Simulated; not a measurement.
**Single-point calculation, with input and output: KTlCl3**

System: KTlCl3 (10 atoms in the cell).
Method: DFT PBEsol, scalar-relativistic, plane waves, PAW, no spin polarisation.

The structure derives from a Materials Project entry. Figures and captions count atoms from 1; the log counts them from 0 in places.

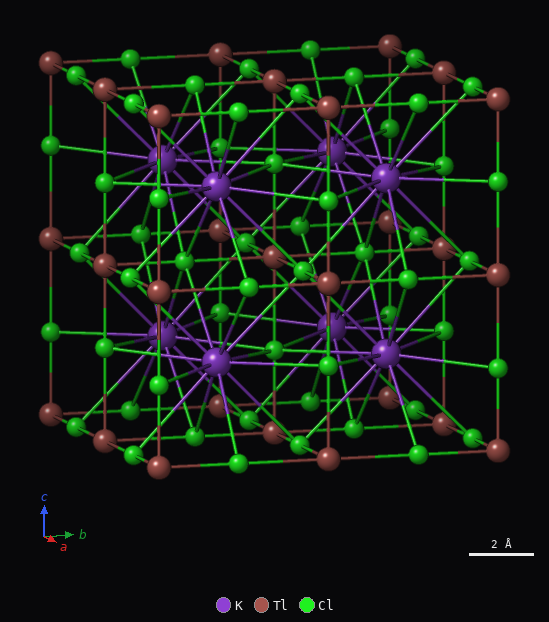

Fig. 1: The structure (ball-and-stick view of the cell 4 times as large as that of the calculation, set on its symmetry axes, seen slightly off an axis).

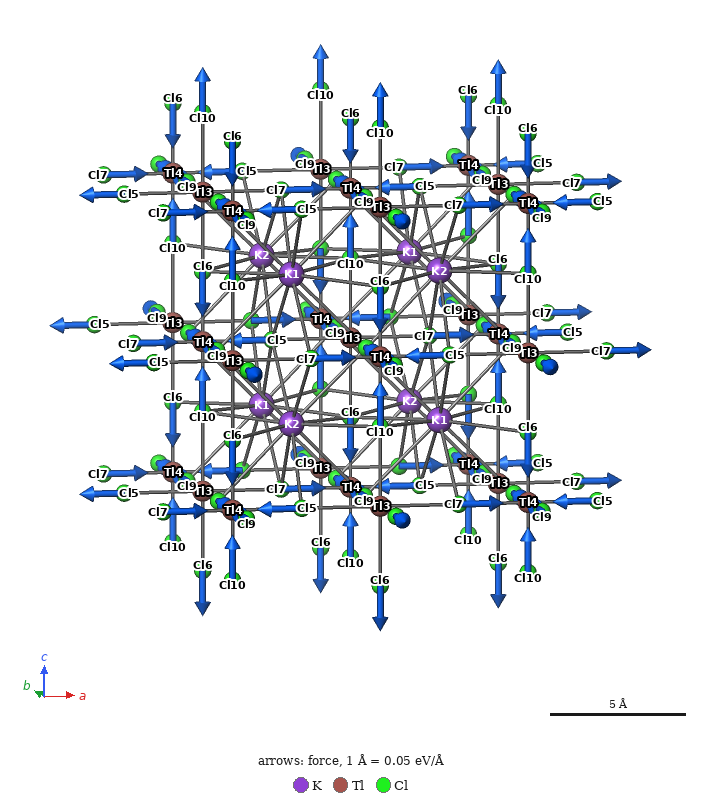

Fig. 2: Forces on the atoms as blue arrows (ball-and-stick view of the cell 4 times as large as that of the calculation, set on its symmetry axes, seen slightly off an axis; bonded neighbours outside the cell are drawn too; atoms are numbered from 1 in the order of the input). The largest act on all 6 Cl atoms (0.09 eV/Å). The geometry is not a stationary point of this energy.

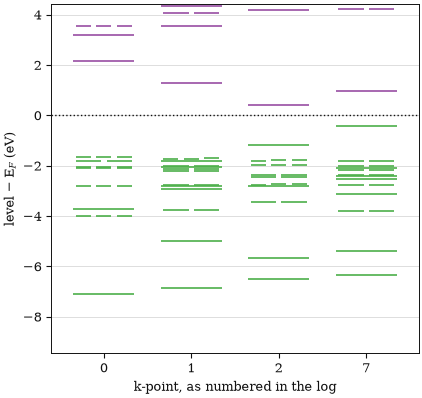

Fig. 3: Kohn–Sham levels near the Fermi level (dotted) at the few k-points that the log prints; levels within 0.02 eV of each other stand side by side. Among these points the highest filled and lowest empty levels are 0.86 eV apart; the gap on the full mesh, 0.84 eV, has an edge at a point that isn't printed.

These pictures come from the run below.

**The input**
```yaml
crystal:
  lattice:
    - [0.0, 5.608821, 5.608821]
    - [5.608821, 0.0, 5.608821]
    - [5.608821, 5.608821, 0.0]
  atoms:
    - { symbol: K, position: [0.75, 0.75, 0.75] }
    - { symbol: K, position: [0.25, 0.25, 0.25] }
    - { symbol: Tl, position: [0.5, 0.5, 0.5] }
    - { symbol: Tl, position: [0.0, 0.0, 0.0] }
    - { symbol: Cl, position: [0.765387, 0.234613, 0.234613] }
    - { symbol: Cl, position: [0.234613, 0.234613, 0.765387] }
    - { symbol: Cl, position: [0.234613, 0.765387, 0.765387] }
    - { symbol: Cl, position: [0.234613, 0.765387, 0.234613] }
    - { symbol: Cl, position: [0.765387, 0.234613, 0.765387] }
    - { symbol: Cl, position: [0.765387, 0.765387, 0.234613] }
basis:
  ecutwfc: 420
  fft_grid_basis: typed
kpoints:
  mp_grid: { grid: [4, 4, 4] }
hamiltonian:
  xc: pbesol
  pseudopotentials: { kind: paw }
scf:
  occupations: { method: gaussian, width: 0.05 }
  n_extra_bands: 10
output:
  forces: true
  stress: false
  eigenvalues: true
  bader: false
  write_density: false
  volumetric_format: npy
  band_densities:
    - { e_range: [-1.02, -0.41] }
    - { e_range: [0.41, 1.02] }
    - { e_range: [-5.69, -3.92] }
    - { e_range: [-3.92, -2.17] }
    - { e_range: [0.39, 2.19] }
    - { e_range: [-5.7, -0.39] }
    - { e_range: [-7.11, -6.32] }
  dos:
    e_range: [-30, 8]
    de: 0.02
    method: { smearing: { sigma: 0.03, scheme: gaussian } }
    projected: { site_lists: { Cl: [Cl], K: [K], Tl: [Tl] } }
checkpoint:
  read: start.run
  write: ck
  compress: false
  write_wavefunctions: false
  write_every: 100000
```

Command:
```bash
dft run input.yaml --threads 2 --pin off --max-ram 4096MiB --backend cpu --events-out ev --progress --plain --runs-dir out
```

**The program's output**
```
scf.n_extra_bands = 10 over 43 filled bands (N_el = 86.0): the run solves 53 bands
Engine: dft, aarch64-unknown-linux-gnu
Pseudopotentials: kind: paw
Pseudopotential: K, paw, valence charge 9, recommended cutoff 420 eV (normal), K.paw
Pseudopotential: Tl, paw, valence charge 13, recommended cutoff 420 eV (normal), Tl.paw
Pseudopotential: Cl, paw, valence charge 7, recommended cutoff 420 eV (normal), Cl.paw
Functional definition: PBEsol
  exchange = pbesol_x
  correlation = pbesol_c
Crystal: 10 atoms, lattice volume = 352.894 Å³
Basis set: ecut = 420 eV, 6855 PW (Γ), exchange–correlation on 108×108×108 points (8 copies of the dense FFT grid, shifted against one another)
Bands: 53, of which v1, the nominal top of the filled ones, is band 43 counted from 1 (42 counted from 0)
Symmetry: 48 space group operations
Space group: Fm-3m (ITA 225), of the structure as read, at distance tolerance 7.1e-5 Å
k-points: 8 of 64
Non-local potential: K, projectors of the file, l = 0: 3, l = 1: 2, l = 2: 2
Non-local potential: Tl, projectors of the file, l = 0: 2, l = 1: 2, l = 2: 2, l = 3: 1
Non-local potential: Cl, projectors of the file, l = 0: 2, l = 1: 2, l = 2: 2
PAW form: soft (Blöchl's): semilocal exchange-correlation on the pseudo side does not see the compensation charge
PAW frozen core: K, regenerated for the run's functional, and the local potential with it (the file was generated under x = pbe(κ = 0.804, μ = 0.2195149727645171), c = pbe(β = 0.06672455060314922))
PAW frozen core: Tl, regenerated for the run's functional, and the local potential with it (the file was generated under x = pbe(κ = 0.804, μ = 0.2195149727645171), c = pbe(β = 0.06672455060314922))
PAW frozen core: Cl, regenerated for the run's functional, and the local potential with it (the file was generated under x = pbe(κ = 0.804, μ = 0.2195149727645171), c = pbe(β = 0.06672455060314922))
PAW one-centre angular grid: K, 110 points (default); XC on 64 Gauss nodes
PAW one-centre angular grid: Tl, 590 points (default); XC on 64 Gauss nodes
PAW one-centre angular grid: Cl, 110 points (default); XC on 64 Gauss nodes
Initial density: read from a saved state, or passed on in memory by an earlier SCF of this step, an earlier step, the calling program or the single point that the run made first
Stability of the state it starts from, as read at its close in the unpolarized treatment: not read negative (Ritz values of 1 − χ₀K, real part plus size of imaginary part, from 1.0 to 1.3, by its mixing steps under the symmetry group of the SCF that read it)
Initial wavefunctions: pseudopotential atomic-orbital guess
Functional: x = pbesol(κ = 0.804, μ = 0.12345679012345678), c = pbesol(β = 0.046)
iter 1 solved again at ethr=1.36e-7 eV; its pass at ethr=3.10e-3 eV (dr2=1.17e-4 eV) is discarded
SCF iter   1: F=—  HF=-32000.225057 eV  |F-HF|=—  |Δ(HF+E_count)|=         —  Δρ=1.69e-6  dr2=1.40e-8  ethr=1.36e-7  ⟨swp⟩=4.5  Hψ=3009  notcnv=0
eigensolver tolerance schedule: the retry pair's looser diagonalisation over-reported the residual by 8317.85 of it (diagonalisation noise at 0.57 of the residual, at the tolerance the schedule requests for it); recorded, not acted on — ethr = c·dr2/N_el stays at c = 1.0e-1
preconditioner: auto → Resta (q_TF=auto, 2.156 Å⁻¹)  ε∞=3.0  [insulator: Δε(μ)=0.841 eV  Ē_g=12.725 eV  σ=0.050 eV  W_gap=1.00  n_scr=58 (ndim 8)  ℏωp=17.9 eV  f_vac=0.174  D(μ)=0.00/eV (n_scr^D=0)  ε∞_Penn≈3.0]
SCF iter   2: F=—  HF=-32000.224966 eV  |F-HF|=—  |Δ(HF+E_count)|=   9.09e-5  Δρ=9.10e-7  dr2=5.15e-9  ethr=1.63e-11  ⟨swp⟩=13.4  Hψ=2143  notcnv=0
SCF iter   3: F=-32000.224966 eV  HF=-32000.224966 eV  |F-HF|=1.04e-9  |Δ(HF+E_count)|=   7.58e-9  Δρ=3.04e-7  dr2=8.28e-10  ethr=5.98e-12  ⟨swp⟩=1.0  Hψ=1145  notcnv=0
SCF 1 converged in 3 iterations: F = -32000.224966 eV  dr2 = 8.28e-10
  greatest PAW one-centre occupation: 0.986 electrons in one spin orbital (limit 2), on the K atom at site 1 (counted from 0), in its partial waves of l = 0
SCF converged after 3 iterations
Free energy (F): -32000.224966 eV
Harris-Foulkes:  -32000.224966 eV  (|F-HF|=1.04e-9)
Internal energy: -32000.224966 eV  (E = F + TS)
E sigma→0 (E₀):  -32000.224966 eV
Fermi energy:    2.334207 eV
--- Per-component energies (eV) ---
  E_band       = -568.657406
  E_kinetic    = 2136.753623
  E_local      = -5854.640294  (includes V_loc(G=0)·N_el)
  E_nonlocal   = 840.988482
  E_hartree    = 2119.347234
  E_xc         = -1353.683643
  E_vxc        = -1331.201457  (∫ρ·V_xc dr)
  E_paw        = -25415.460294  (= ΣΔE_a)
  E_vpaw       = -599.252792  (= ΣTr[D̂ρ^β])
  E_aug_tail   = 0.000626  (compensation charges beyond the density's cutoff)
  E_ewald      = -4474.293593
  E_core_change = 0.762893  (= ΣΔE_core)
  E_smearing   = -0.000000  (= −TS)
  E_closure    = -0.000000  (closes the sum)
  Σ components = -32000.224966   (vs F -32000.224966, Δ=0.00e0)
--- Forces (eV/Å), atoms counted from 1 ---
  atom   1  K      0.00000000     0.00000000    -0.00000000
  atom   2  K      0.00000000    -0.00000000     0.00000000
  atom   3  Tl     0.00000000    -0.00000000    -0.00000000
  atom   4  Tl     0.00000000     0.00000000     0.00000000
  atom   5  Cl    -0.08614119     0.00000000     0.00000000
  atom   6  Cl    -0.00000000    -0.00000000    -0.08614119
  atom   7  Cl     0.08614119     0.00000000     0.00000000
  atom   8  Cl    -0.00000000    -0.08614119    -0.00000000
  atom   9  Cl     0.00000000     0.08614119     0.00000000
  atom  10  Cl     0.00000000     0.00000000     0.08614119
  max |Σ_I F_I| component: 8.33e-17 eV/Å
--- Band table (eV; the first three rows and the last of 8) ---
  k-point 0: bands = ["-27.7302", "-27.7300", "-12.3332", "-12.0015", "-12.0015", "-11.8996", "-11.8996", "-11.8996", "-11.2430", "-11.2430", "-11.2430", "-11.2391", "-11.2391", "-11.2391", "-8.5596", "-8.5596", "-8.5596", "-8.5277", "-8.5277", "-7.7593", "-7.7593", "-7.7593", "-7.6995", "-7.6995", "-4.7452", "-1.6417", "-1.6417", "-1.6417", "-1.3657", "-0.4744", "-0.4744", "-0.4744", "0.2347", "0.2347", "0.2347", "0.2768", "0.2768", "0.2768", "0.5205", "0.5205", "0.6843", "0.6843", "0.6843", "4.4968", "5.5239", "5.8854", "5.8854", "5.8854", "6.9003", "7.8027", "7.8027", "8.6811", "8.6811"]
  k-point 1: bands = ["-27.7301", "-27.7300", "-12.3027", "-12.0024", "-12.0024", "-11.9452", "-11.9016", "-11.9016", "-11.2410", "-11.2410", "-11.2383", "-11.2383", "-11.2367", "-11.2358", "-8.5597", "-8.5596", "-8.5596", "-8.5015", "-8.5015", "-7.7594", "-7.7593", "-7.7593", "-7.7378", "-7.7378", "-4.5302", "-2.6453", "-1.4333", "-1.4333", "-0.5857", "-0.4623", "-0.4116", "-0.4116", "0.1367", "0.1367", "0.2102", "0.2102", "0.2840", "0.3055", "0.3055", "0.5314", "0.6131", "0.6131", "0.6262", "3.6105", "5.8736", "6.4183", "6.4183", "6.6694", "7.1320", "8.0118", "8.0118", "8.7354", "8.8014"]
  k-point 2: bands = ["-27.7301", "-27.7301", "-12.2627", "-12.0033", "-12.0033", "-11.9997", "-11.9035", "-11.9035", "-11.2389", "-11.2389", "-11.2375", "-11.2375", "-11.2326", "-11.2310", "-8.5597", "-8.5595", "-8.5595", "-8.4726", "-8.4726", "-7.7787", "-7.7787", "-7.7595", "-7.7593", "-7.7593", "-4.1611", "-3.3320", "-1.1009", "-1.1009", "-0.4564", "-0.4251", "-0.4087", "-0.4087", "-0.1105", "-0.1105", "-0.0239", "-0.0239", "0.3567", "0.3567", "0.3606", "0.5409", "0.5447", "0.5447", "1.1516", "2.7552", "6.5115", "6.7800", "7.2061", "7.2061", "8.0294", "8.2404", "8.2554", "8.2554", "8.7301"]
  k-point 7: bands = ["-27.7301", "-27.7301", "-12.2617", "-12.0720", "-12.0017", "-11.9241", "-11.9083", "-11.9083", "-11.2383", "-11.2382", "-11.2349", "-11.2349", "-11.2311", "-11.2288", "-8.5596", "-8.5596", "-8.5594", "-8.5177", "-8.4926", "-7.7751", "-7.7594", "-7.7594", "-7.7592", "-7.7524", "-4.0141", "-3.0531", "-1.4675", "-1.4675", "-0.8022", "-0.4389", "-0.4389", "-0.1989", "-0.0817", "-0.0495", "-0.0495", "0.1789", "0.1789", "0.2508", "0.3109", "0.3229", "0.5209", "0.5209", "1.8947", "3.3136", "6.5668", "6.5668", "7.2530", "7.4527", "7.4527", "7.9089", "8.1331", "8.7384", "8.8446"]
--- Band densities, each state counted as filled ---
  window                                       electrons  max residual (eV)  cut levels
  e_range: [-1.02, -0.41]                       1.031250             2.1e-6           0
  e_range: [0.41, 1.02]                         1.437500             1.5e-5           0
  e_range: [-5.69, -3.92]                       2.437500             5.5e-7           0
  e_range: [-3.92, -2.17]                      17.812500             9.8e-7           0
  e_range: [0.39, 2.19]                         2.000000             7.6e-5           0
  e_range: [-5.7, -0.39]                       36.000000             2.1e-6           0
  e_range: [-7.11, -6.32]                       2.000000             3.4e-7           0
```

**Summary**

| quantity | value |
| --- | --- |
| outcome | converged |
| space group (tolerance 0.01 Å) | Fm-3m (225) |
| electrons treated | 86 |
| free energy | −32000.2250 eV |
| Fermi energy | 2.334 eV |
| gap on the k-point mesh | 0.84 eV |
| largest force (length of the vector) | 0.086 eV/Å |
| hardware | 2 threads of Arm Neoverse N1, 98 GiB of memory available, shared host |
| wall time | 11 s (CPU time 20 s) |
| peak memory | 0.62 GiB |

Spin–orbit coupling is left out, which matters for Tl.
